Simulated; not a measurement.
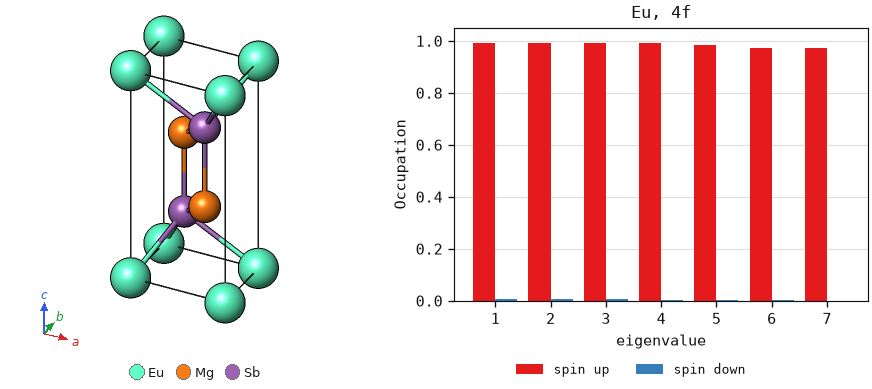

Eigenvalues of the local occupation matrix of the f shell (Löwdin-orthogonalised atomic projectors). The structure is drawn too.

System: EuMg2Sb2, space group P-3m1 (No. 164), 5 atoms in the cell, EuMg2Sb2 type.

```cif
data_structure
_symmetry_space_group_name_H-M 'P-3m1'
_symmetry_Int_Tables_number 164
_cell_length_a 4.7256
_cell_length_b 4.7256
_cell_length_c 7.6717
_cell_angle_alpha 90.000
_cell_angle_beta 90.000
_cell_angle_gamma 120.000
_cell_volume 148.37
loop_
_atom_site_label
_atom_site_type_symbol
_atom_site_symmetry_multiplicity
_atom_site_Wyckoff_symbol
_atom_site_fract_x
_atom_site_fract_y
_atom_site_fract_z
_atom_site_occupancy
Eu1 Eu 1 a 0.00000 0.00000 0.00000 1
Mg1 Mg 2 d 0.33333 0.66667 0.63132 1
Sb1 Sb 2 d 0.66667 0.33333 0.75043 1
```

Level of theory: DFT PBEsol, scalar-relativistic, plane waves, PAW, spin-polarised, 8×8×4 k mesh, Gaussian smearing of 0.05 eV.

How many states of the shell are filled, counting eigenvalues over 0.6?

Counting eigenvalues over 0.6 as filled, Eu has 7 filled f states (f⁷), 7 up and 0 down; the eigenvalues sum to 6.9.

Spin-orbit coupling is left out, which matters for Eu. Open shells can settle in several states, and this one need not be the lowest.

Run time: the PBEsol single point behind this (5 atoms in its input) needed 9.8 s of wall time on 4 threads of Arm Neoverse V2, with a peak memory of 0.7 GiB. Command: `dft run input.yaml --threads 4 --pin off --max-ram 7168MiB --backend cpu --events-out ev --progress --plain --runs-dir out`. The host was shared, so the time is rough. The program was a development build.
